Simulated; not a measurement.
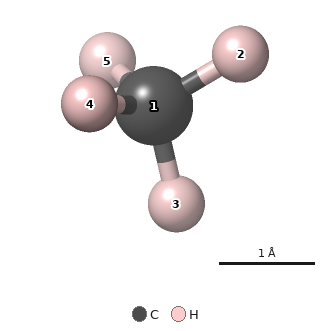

**Figure 1.** The input geometry (ball-and-stick view, seen at a tilt; atoms are numbered from 1 in the order of the input). Bond lengths as drawn: C–H 1.09 Å.

## Geometry relaxation of CH4

- system: CH4
- method: RKS PBE0-D4/def2-TZVP

Figures and captions count atoms from 1; the log counts them from 0 in places.

The program's output
```
Functional definition: PBE0
  name "PBE0"
  cite "Adamo & Barone, J. Chem. Phys. 110, 6158 (1999) doi:10.1063/1.478522"
  cite "Perdew, Burke & Ernzerhof, Phys. Rev. Lett. 77, 3865 (1996) doi:10.1103/PhysRevLett.77.3865"
  parent pbe
  parameter a = 0.25
  parameter kappa = 0.804
  parameter beta = 0.06672455060314922
  exchange = (1 - a)*pbe_x(kappa = kappa, mu = beta*pi^2/3) + a*exact_x
  correlation = pbe_c(beta = beta)
356 factors; their error is unknown
mean field evaluation 1: about -1096.8617 eV, gradient 4.5e1 eV
mean field evaluation 2: about -1096.2133 eV, gradient 4.5e1 eV
mean field evaluation 4: about -1101.3633 eV, gradient 5.3e-2 eV
mean field evaluation 8: about -1101.3562 eV, gradient 2.5e-3 eV
mean field -1101.35618484 eV, -40.4740932669 hartree, gradient 2.6e-5 eV, S^2 0.000000; 0 other end points of the search recorded, 0 dependent functions left out
the calculation of the forces begins
reference -1101.35620475 eV, -40.4740939984 hartree; 5, 5 occupied and 50, 50 virtual orbitals, 356 factors
relax step   1: F+E_penalty+E_count = -1101.37527581 eV  Δ(F+E_penalty+E_count) = +0.000e0 eV  max|allowed force component| = 2.846e-2 eV/Å  Δτ_max = 0.0000 Å  (19 SCF iters, accepted)
these checks for a lower state are left out or cut short: starts, cluster_reference, orbital_swaps, neighbouring_geometries, increment
356 factors; their error is unknown
mean field evaluation 16: about -1101.3564 eV, gradient 5.0e-5 eV
mean field -1101.35637606 eV, -40.4741002939 hartree, gradient 2.2e-5 eV, S^2 0.000000; 0 other end points of the search recorded, 0 dependent functions left out
the calculation of the forces begins
reference -1101.35639596 eV, -40.4741010254 hartree; 5, 5 occupied and 50, 50 virtual orbitals, 356 factors
relax step   2: F+E_penalty+E_count = -1101.37546646 eV  Δ(F+E_penalty+E_count) = -1.906e-4 eV  max|allowed force component| = 1.623e-2 eV/Å  Δτ_max = 0.0021 Å  (23 SCF iters, accepted)
these checks for a lower state are left out or cut short: starts, cluster_reference, orbital_swaps, neighbouring_geometries, increment
356 factors; their error is unknown
mean field -1101.35639249 eV, -40.4741008977 hartree, gradient 2.2e-5 eV, S^2 0.000000; 0 other end points of the search recorded, 0 dependent functions left out
the calculation of the forces begins
reference -1101.35641239 eV, -40.4741016292 hartree; 5, 5 occupied and 50, 50 virtual orbitals, 356 factors
relax step   3: F+E_penalty+E_count = -1101.37548267 eV  Δ(F+E_penalty+E_count) = -1.621e-5 eV  max|allowed force component| = 3.161e-4 eV/Å  Δτ_max = 0.0008 Å  (23 SCF iters, accepted)
356 factors; their error is unknown
mean field evaluation 32: about -1101.3564 eV, gradient 2.2e-5 eV
```

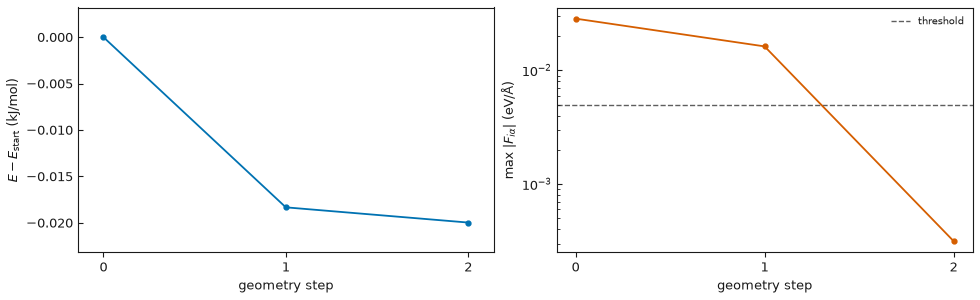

**Figure 2.** Progress of the relaxation, step by step (the first geometry is step 0 here and step 1 in the log). No atom moves by more than 0.005 Å after the best rigid fit. The energy falls by 0.02 kJ/mol in 2 geometry steps. The largest force component goes from 0.028 to 0.00032 eV/Å.

```
mean field -1101.35639249 eV, -40.4741008977 hartree, gradient 2.2e-5 eV, S^2 0.000000; 1 other end points of the search recorded, 0 dependent functions left out
the calculation of the forces begins
reference -1101.35641239 eV, -40.4741016292 hartree; 5, 5 occupied and 50, 50 virtual orbitals, 356 factors
Total energy: -1101.37550257 eV, -40.4748031805 hartree
Atom 0 at     0.967086     0.758405     1.406703 Å, force     0.000215     0.000165     0.000316 eV/Å
Atom 1 at     1.349557     1.236446     0.505294 Å, force    -0.000011     0.000003    -0.000099 eV/Å
Atom 2 at    -0.063545     1.070195     1.573834 Å, force    -0.000089    -0.000006    -0.000038 eV/Å
Atom 3 at     1.004315    -0.324070     1.287518 Å, force    -0.000027    -0.000106    -0.000053 eV/Å
Atom 4 at     1.578037     1.051066     2.260196 Å, force    -0.000089    -0.000055    -0.000125 eV/Å
Dipole moment:     0.000001     0.000001     0.000001 e Å
```

Trajectory as extended XYZ (Å, eV, eV/Å), 3 frames, from step=1 to step=3
```
5
Properties=species:S:1:pos:R:3:forces:R:3 step=1 energy=-1101.37528
C     0.9657    0.7574    1.4047    0.0195   0.0189   0.0285
H     1.3518    1.2381    0.5057   -0.0273  -0.0226   0.0019
H    -0.0640    1.0714    1.5762    0.0119  -0.0165  -0.0274
H     1.0055   -0.3258    1.2890   -0.0140   0.0210  -0.0167
H     1.5765    1.0508    2.2580    0.0099  -0.0008   0.0137
5
Properties=species:S:1:pos:R:3:forces:R:3 step=2 energy=-1101.37547
C     0.9667    0.7581    1.4061    0.0111   0.0096   0.0162
H     1.3501    1.2369    0.5054   -0.0067  -0.0054  -0.0014
H    -0.0637    1.0705    1.5744    0.0012  -0.0042  -0.0072
H     1.0046   -0.3245    1.2879   -0.0038   0.0024  -0.0051
H     1.5777    1.0510    2.2597   -0.0018  -0.0024  -0.0025
5
Properties=species:S:1:pos:R:3:forces:R:3 step=3 energy=-1101.37548
C     0.9671    0.7584    1.4067    0.0002   0.0002   0.0003
H     1.3496    1.2364    0.5053    0.0000   0.0000  -0.0001
H    -0.0635    1.0702    1.5738   -0.0001   0.0000   0.0000
H     1.0043   -0.3241    1.2875    0.0000  -0.0001  -0.0001
H     1.5780    1.0511    2.2602   -0.0001  -0.0001  -0.0001
```

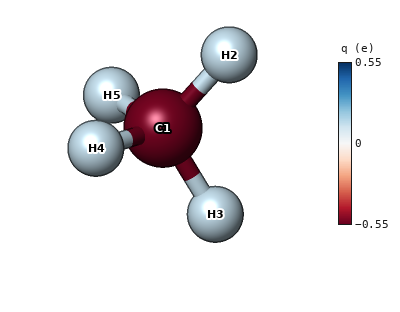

**Figure 3.** Mulliken charges, as the colour of each atom (ball-and-stick view, seen at a tilt; atoms are numbered from 1 in the order of the input). By element: C −0.53 and H +0.13 e.

This output came from the following input.

Input
```yaml
crystal:
  periodic: [false, false, false]
  atoms:
    - {symbol: C, position_ang: [0.965737, 0.757421, 1.404742]}
    - {symbol: H, position_ang: [1.351804, 1.238135, 0.505655]}
    - {symbol: H, position_ang: [-0.064044, 1.071422, 1.576199]}
    - {symbol: H, position_ang: [1.005501, -0.325763, 1.288977]}
    - {symbol: H, position_ang: [1.576452, 1.050826, 2.257973]}
basis:
  gaussian: {orbitals: def2-TZVP}
hamiltonian: {xc: pbe0, dispersion: d4}
relax: {f_tol: 0.005, max_steps: 200}
```

Launched with:
```bash
dft run in.yaml --threads 4 --pin off --events-out ev --progress --plain --max-ram 9574MiB
```

Results in brief

| quantity | value |
| --- | --- |
| outcome | converged |
| total energy | −1101.3755 eV |
| mean-field energy | −1101.3564 eV |
| dispersion energy | −0.0191 eV |
| SCF solution under orbital rotations | stable |
| largest force (length of the vector) at the end | under 0.001 eV/Å |
| dipole moment | 0.00 D |
| hardware | 4 threads of Arm Neoverse V1, 23 GiB of memory available, shared host |
| wall time | 0.75 s (CPU time 2.3 s) |
| peak memory | 0.45 GiB |
